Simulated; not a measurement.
## Run report: TiH$_{2}$S$_{2}$Cl$_{2}$, molecular dynamics (part 1 of 2)

System: TiH$_{2}$S$_{2}$Cl$_{2}$, SMILES [SH][Ti]([SH])([Cl])[Cl].
Method: RKS revPBE-d3bjatm/6-31G*.

The geometry comes from this level: PBE0-D4/def2-TZVP. Figures and captions count atoms from 1; the log counts them from 0 in places.

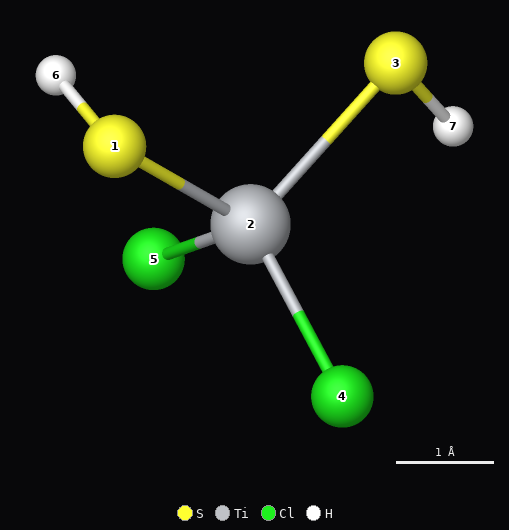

Figure 1. The starting structure (ball-and-stick view, seen at a tilt; atoms are numbered from 1 in the order of the input). Sticks mark near contacts. Bond lengths as drawn: Cl–Ti 2.17 to 2.18 Å, H–S 1.35 Å and S–Ti 2.25 to 2.26 Å.

Input file:
```yaml
crystal:
  periodic: [false, false, false]
  atoms:
    - {symbol: S, position_ang: [-1.911717, 0.527191, 0.913249]}
    - {symbol: Ti, position_ang: [-0.167630, -0.064142, -0.382165]}
    - {symbol: S, position_ang: [1.214633, -1.107739, 1.068758]}
    - {symbol: Cl, position_ang: [-0.890518, -1.450716, -1.892262]}
    - {symbol: Cl, position_ang: [0.847245, 1.669101, -1.233473]}
    - {symbol: H, position_ang: [-1.195201, 1.578730, 1.365007]}
    - {symbol: H, position_ang: [2.164387, -1.220426, 0.115286]}
basis:
  gaussian: {orbitals: "6-31G*"}
hamiltonian: {xc: {name: revPBE}, dispersion: d3bjatm}
md: {timestep: 2 fs, n_steps: 50, ensemble: nvt_nose_hoover, temperature: 300, initial_velocities: maxwell_boltzmann, seed: 468}
```

Run as:
```bash
dft run in.yaml --threads 4 --pin off --events-out ev --progress --plain --max-ram 10444MiB
```

The program's output:
```
Functional definition: revPBE
  name "revPBE"
  cite "Zhang & Yang, Phys. Rev. Lett. 80, 890 (1998) doi:10.1103/PhysRevLett.80.890"
  cite "Perdew, Burke & Ernzerhof, Phys. Rev. Lett. 77, 3865 (1996) doi:10.1103/PhysRevLett.77.3865"
  parameter kappa = 1.245
  parameter beta = 0.06672455060314922
  exchange = pbe_x(kappa = kappa, mu = beta*pi^2/3)
  correlation = pbe_c(beta = beta)
1372 factors; their error is unknown
mean field evaluation 1: about -69853.2497 eV, gradient 2.6e1 eV
mean field evaluation 2: about -69776.5436 eV, gradient 2.2e2 eV
mean field evaluation 4: about -69854.8253 eV, gradient 1.3e1 eV
mean field evaluation 8: about -69855.2346 eV, gradient 1.9e-1 eV
mean field evaluation 16: about -69855.1818 eV, gradient 4.7e-4 eV
mean field -69855.18183703 eV, -2567.1305829679 hartree, gradient 4.3e-5 eV, S^2 0.000000; 0 other end points of the search recorded, 0 dependent functions left out
the calculation of the forces begins
reference -69855.18192374 eV, -2567.1305861545 hartree; 45, 45 occupied and 71, 71 virtual orbitals, 1372 factors
md step     0: t =     0.00 fs  T =   300.0 K  F+E_penalty+E_count = -69855.85131244 eV  E_kin = 0.193890 eV  conserved = -69855.65742244 eV  (29 SCF iters)
these checks for a lower state are left out or cut short: starts, cluster_reference, orbital_swaps, neighbouring_geometries, increment
1372 factors; their error is unknown
mean field -69855.18165312 eV, -2567.1305762092 hartree, gradient 1.9e-5 eV, S^2 0.000000; 0 other end points of the search recorded, 0 dependent functions left out
the calculation of the forces begins
reference -69855.18173962 eV, -2567.1305793883 hartree; 45, 45 occupied and 71, 71 virtual orbitals, 1372 factors
md step     1: t =     2.00 fs  T =   296.5 K  F+E_penalty+E_count = -69855.84717500 eV  E_kin = 0.191654 eV  conserved = -69855.65552089 eV  (31 SCF iters, 5 dispersion substeps)
[... from here on the SCF iterations and repeated set-up lines of each step are left out, up to the last step ...]
md step     2: t =     4.00 fs  T =   250.2 K  F+E_penalty+E_count = -69855.81091151 eV  E_kin = 0.161732 eV  conserved = -69855.64918394 eV  (31 SCF iters, 5 dispersion substeps)
md step     3: t =     6.00 fs  T =   272.8 K  F+E_penalty+E_count = -69855.82989802 eV  E_kin = 0.176306 eV  conserved = -69855.65361890 eV  (31 SCF iters, 5 dispersion substeps)
md step     4: t =     8.00 fs  T =   281.9 K  F+E_penalty+E_count = -69855.84101427 eV  E_kin = 0.182212 eV  conserved = -69855.65886759 eV  (32 SCF iters, 5 dispersion substeps)
md step     5: t =    10.00 fs  T =   216.1 K  F+E_penalty+E_count = -69855.78721131 eV  E_kin = 0.139662 eV  conserved = -69855.64765942 eV  (32 SCF iters, 5 dispersion substeps)
md step     6: t =    12.00 fs  T =   215.5 K  F+E_penalty+E_count = -69855.79385025 eV  E_kin = 0.139259 eV  conserved = -69855.65477015 eV  (31 SCF iters, 5 dispersion substeps)
md step     7: t =    14.00 fs  T =   204.8 K  F+E_penalty+E_count = -69855.78845715 eV  E_kin = 0.132342 eV  conserved = -69855.65639056 eV  (32 SCF iters, 5 dispersion substeps)
md step     8: t =    16.00 fs  T =   143.1 K  F+E_penalty+E_count = -69855.74097564 eV  E_kin = 0.092497 eV  conserved = -69855.64886382 eV  (32 SCF iters, 5 dispersion substeps)
md step     9: t =    18.00 fs  T =   152.8 K  F+E_penalty+E_count = -69855.75002994 eV  E_kin = 0.098749 eV  conserved = -69855.65179984 eV  (32 SCF iters, 5 dispersion substeps)
md step    10: t =    20.00 fs  T =   179.8 K  F+E_penalty+E_count = -69855.77415001 eV  E_kin = 0.116182 eV  conserved = -69855.65867931 eV  (32 SCF iters, 5 dispersion substeps)
md step    11: t =    22.00 fs  T =   138.4 K  F+E_penalty+E_count = -69855.73667780 eV  E_kin = 0.089467 eV  conserved = -69855.64814003 eV  (32 SCF iters, 5 dispersion substeps)
md step    12: t =    24.00 fs  T =   166.4 K  F+E_penalty+E_count = -69855.75993866 eV  E_kin = 0.107531 eV  conserved = -69855.65358918 eV  (32 SCF iters, 5 dispersion substeps)
md step    13: t =    26.00 fs  T =   202.3 K  F+E_penalty+E_count = -69855.78687923 eV  E_kin = 0.130778 eV  conserved = -69855.65763141 eV  (33 SCF iters, 5 dispersion substeps)
md step    14: t =    28.00 fs  T =   167.8 K  F+E_penalty+E_count = -69855.75630240 eV  E_kin = 0.108448 eV  conserved = -69855.64976862 eV  (31 SCF iters, 5 dispersion substeps)
md step    15: t =    30.00 fs  T =   187.0 K  F+E_penalty+E_count = -69855.76964092 eV  E_kin = 0.120870 eV  conserved = -69855.65109562 eV  (31 SCF iters, 5 dispersion substeps)
md step    16: t =    32.00 fs  T =   235.6 K  F+E_penalty+E_count = -69855.80811985 eV  E_kin = 0.152237 eV  conserved = -69855.65873881 eV  (32 SCF iters, 5 dispersion substeps)
md step    17: t =    34.00 fs  T =   202.9 K  F+E_penalty+E_count = -69855.77826312 eV  E_kin = 0.131126 eV  conserved = -69855.65057552 eV  (32 SCF iters, 5 dispersion substeps)
md step    18: t =    36.00 fs  T =   199.2 K  F+E_penalty+E_count = -69855.77652112 eV  E_kin = 0.128734 eV  conserved = -69855.65179573 eV  (30 SCF iters, 5 dispersion substeps)
md step    19: t =    38.00 fs  T =   213.8 K  F+E_penalty+E_count = -69855.79176963 eV  E_kin = 0.138176 eV  conserved = -69855.65822700 eV  (33 SCF iters, 5 dispersion substeps)
md step    20: t =    40.00 fs  T =   149.6 K  F+E_penalty+E_count = -69855.74221884 eV  E_kin = 0.096665 eV  conserved = -69855.65077058 eV  (32 SCF iters, 5 dispersion substeps)
md step    21: t =    42.00 fs  T =   120.5 K  F+E_penalty+E_count = -69855.72194435 eV  E_kin = 0.077900 eV  conserved = -69855.64973171 eV  (31 SCF iters, 5 dispersion substeps)
md step    22: t =    44.00 fs  T =   145.1 K  F+E_penalty+E_count = -69855.74511657 eV  E_kin = 0.093810 eV  conserved = -69855.65750244 eV  (32 SCF iters, 5 dispersion substeps)
md step    23: t =    46.00 fs  T =   100.1 K  F+E_penalty+E_count = -69855.71122361 eV  E_kin = 0.064663 eV  conserved = -69855.65326145 eV  (32 SCF iters, 5 dispersion substeps)
md step    24: t =    48.00 fs  T =    62.6 K  F+E_penalty+E_count = -69855.68127680 eV  E_kin = 0.040443 eV  conserved = -69855.64790067 eV  (32 SCF iters, 5 dispersion substeps)
md step    25: t =    50.00 fs  T =    99.5 K  F+E_penalty+E_count = -69855.71454215 eV  E_kin = 0.064284 eV  conserved = -69855.65772807 eV  (31 SCF iters, 5 dispersion substeps)
md step    26: t =    52.00 fs  T =    76.6 K  F+E_penalty+E_count = -69855.69381364 eV  E_kin = 0.049532 eV  conserved = -69855.65222256 eV  (31 SCF iters, 5 dispersion substeps)
md step    27: t =    54.00 fs  T =    59.9 K  F+E_penalty+E_count = -69855.67864762 eV  E_kin = 0.038731 eV  conserved = -69855.64825257 eV  (32 SCF iters, 5 dispersion substeps)
md step    28: t =    56.00 fs  T =   120.3 K  F+E_penalty+E_count = -69855.72373762 eV  E_kin = 0.077720 eV  conserved = -69855.65492011 eV  (32 SCF iters, 5 dispersion substeps)
md step    29: t =    58.00 fs  T =   142.8 K  F+E_penalty+E_count = -69855.73896780 eV  E_kin = 0.092321 eV  conserved = -69855.65642348 eV  (31 SCF iters, 5 dispersion substeps)
md step    30: t =    60.00 fs  T =   129.3 K  F+E_penalty+E_count = -69855.71920519 eV  E_kin = 0.083581 eV  conserved = -69855.64635166 eV  (32 SCF iters, 5 dispersion substeps)
md step    31: t =    62.00 fs  T =   197.9 K  F+E_penalty+E_count = -69855.77325861 eV  E_kin = 0.127887 eV  conserved = -69855.65730135 eV  (32 SCF iters, 5 dispersion substeps)
md step    32: t =    64.00 fs  T =   212.3 K  F+E_penalty+E_count = -69855.77895479 eV  E_kin = 0.137196 eV  conserved = -69855.65524733 eV  (32 SCF iters, 5 dispersion substeps)
md step    33: t =    66.00 fs  T =   177.9 K  F+E_penalty+E_count = -69855.74828648 eV  E_kin = 0.114973 eV  conserved = -69855.64833070 eV  (32 SCF iters, 5 dispersion substeps)
md step    34: t =    68.00 fs  T =   215.3 K  F+E_penalty+E_count = -69855.77551744 eV  E_kin = 0.139161 eV  conserved = -69855.65297000 eV  (31 SCF iters, 5 dispersion substeps)
md step    35: t =    70.00 fs  T =   239.7 K  F+E_penalty+E_count = -69855.79520716 eV  E_kin = 0.154895 eV  conserved = -69855.65882456 eV  (32 SCF iters, 5 dispersion substeps)
md step    36: t =    72.00 fs  T =   180.5 K  F+E_penalty+E_count = -69855.74313694 eV  E_kin = 0.116663 eV  conserved = -69855.64678263 eV  (31 SCF iters, 5 dispersion substeps)
md step    37: t =    74.00 fs  T =   189.5 K  F+E_penalty+E_count = -69855.75498613 eV  E_kin = 0.122502 eV  conserved = -69855.65442734 eV  (30 SCF iters, 5 dispersion substeps)
md step    38: t =    76.00 fs  T =   184.0 K  F+E_penalty+E_count = -69855.75182335 eV  E_kin = 0.118908 eV  conserved = -69855.65656043 eV  (32 SCF iters, 5 dispersion substeps)
md step    39: t =    78.00 fs  T =   111.8 K  F+E_penalty+E_count = -69855.69500724 eV  E_kin = 0.072252 eV  conserved = -69855.64778971 eV  (32 SCF iters, 5 dispersion substeps)
md step    40: t =    80.00 fs  T =   116.1 K  F+E_penalty+E_count = -69855.69946778 eV  E_kin = 0.075063 eV  conserved = -69855.65055736 eV  (30 SCF iters, 5 dispersion substeps)
md step    41: t =    82.00 fs  T =   146.5 K  F+E_penalty+E_count = -69855.72596509 eV  E_kin = 0.094704 eV  conserved = -69855.65875548 eV  (32 SCF iters, 5 dispersion substeps)
md step    42: t =    84.00 fs  T =    93.3 K  F+E_penalty+E_count = -69855.67873452 eV  E_kin = 0.060279 eV  conserved = -69855.64721650 eV  (32 SCF iters, 5 dispersion substeps)
md step    43: t =    86.00 fs  T =   114.8 K  F+E_penalty+E_count = -69855.69602043 eV  E_kin = 0.074227 eV  conserved = -69855.65169991 eV  (30 SCF iters, 5 dispersion substeps)
md step    44: t =    88.00 fs  T =   162.6 K  F+E_penalty+E_count = -69855.73127611 eV  E_kin = 0.105098 eV  conserved = -69855.65766685 eV  (32 SCF iters, 5 dispersion substeps)
md step    45: t =    90.00 fs  T =   127.7 K  F+E_penalty+E_count = -69855.69743680 eV  E_kin = 0.082558 eV  conserved = -69855.64807069 eV  (31 SCF iters, 5 dispersion substeps)
md step    46: t =    92.00 fs  T =   155.9 K  F+E_penalty+E_count = -69855.71499203 eV  E_kin = 0.100754 eV  conserved = -69855.64914426 eV  (30 SCF iters, 5 dispersion substeps)
md step    47: t =    94.00 fs  T =   228.9 K  F+E_penalty+E_count = -69855.76917003 eV  E_kin = 0.147963 eV  conserved = -69855.65849686 eV  (32 SCF iters, 5 dispersion substeps)
md step    48: t =    96.00 fs  T =   207.8 K  F+E_penalty+E_count = -69855.74362131 eV  E_kin = 0.134325 eV  conserved = -69855.64933331 eV  (32 SCF iters, 5 dispersion substeps)
md step    49: t =    98.00 fs  T =   225.2 K  F+E_penalty+E_count = -69855.75219524 eV  E_kin = 0.145567 eV  conserved = -69855.64943156 eV  (31 SCF iters, 5 dispersion substeps)
these checks for a lower state are left out or cut short: starts, cluster_reference, orbital_swaps, neighbouring_geometries, increment
1372 factors; their error is unknown
mean field -69855.12914505 eV, -2567.1286465735 hartree, gradient 1.1e-5 eV, S^2 0.000000; 0 other end points of the search recorded, 0 dependent functions left out
the calculation of the forces begins
reference -69855.12923144 eV, -2567.1286497481 hartree; 45, 45 occupied and 71, 71 virtual orbitals, 1372 factors
1372 factors; their error is unknown
mean field evaluation 416: about -69854.8327 eV, gradient 1.2e1 eV
mean field -69855.12914505 eV, -2567.1286465735 hartree, gradient 1.1e-5 eV, S^2 0.000000; 1 other end points of the search recorded, 0 dependent functions left out
the calculation of the forces begins
reference -69855.12923144 eV, -2567.1286497481 hartree; 45, 45 occupied and 71, 71 virtual orbitals, 1372 factors
md step    50: t =   100.00 fs  T =   279.6 K  F+E_penalty+E_count = -69855.79328947 eV  E_kin = 0.180692 eV  conserved = -69855.65866207 eV  (30 SCF iters, 5 dispersion substeps)
```

The run behind this (7 atoms in its input) took 90 s on 4 threads of Arm Neoverse V1. The host was shared, so the time is rough. The program was a development build.
